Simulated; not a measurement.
# How the atoms sit in As₂Se₃

As₂Se₃ in the monoclinic space group P2₁/c; a = 4.072 Å, b = 9.695 Å, c = 12.813 Å and β = 108.0°. This is the relaxed structure, by PBE with D4 dispersion.

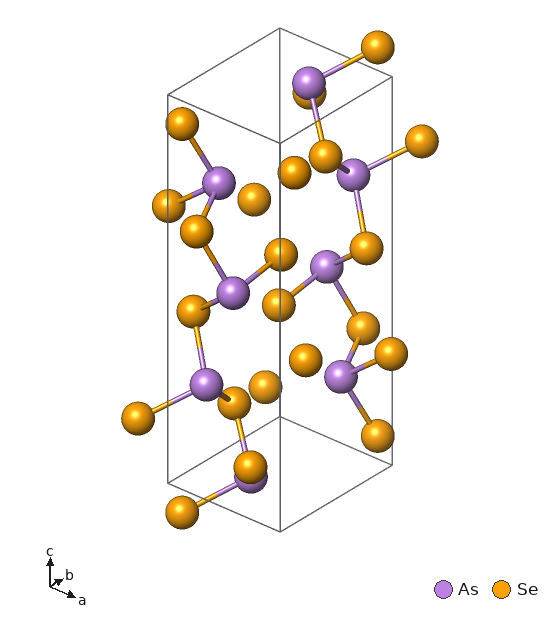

The frame is the conventional cell. Atoms beyond the cell are drawn where they complete the neighbours of those inside.

**How many Se atoms surround each As, and how far away?** Three Se, 2.41–2.49 Å away.

**And seen from Se: to which atoms is it bound?** To two As.

**Which formula do these two numbers give?** Each As has 3 bonds to Se and each Se has 2 to As, so there are 3/2 Se for each As: As₂Se₃.

Measured cost: 4.3 min on 8 threads of Arm Neoverse V2, shared host (cell relaxation, PBE+D4, As2Se3, 20 atoms, k-mesh 6×4×2, cutoff 420 eV).
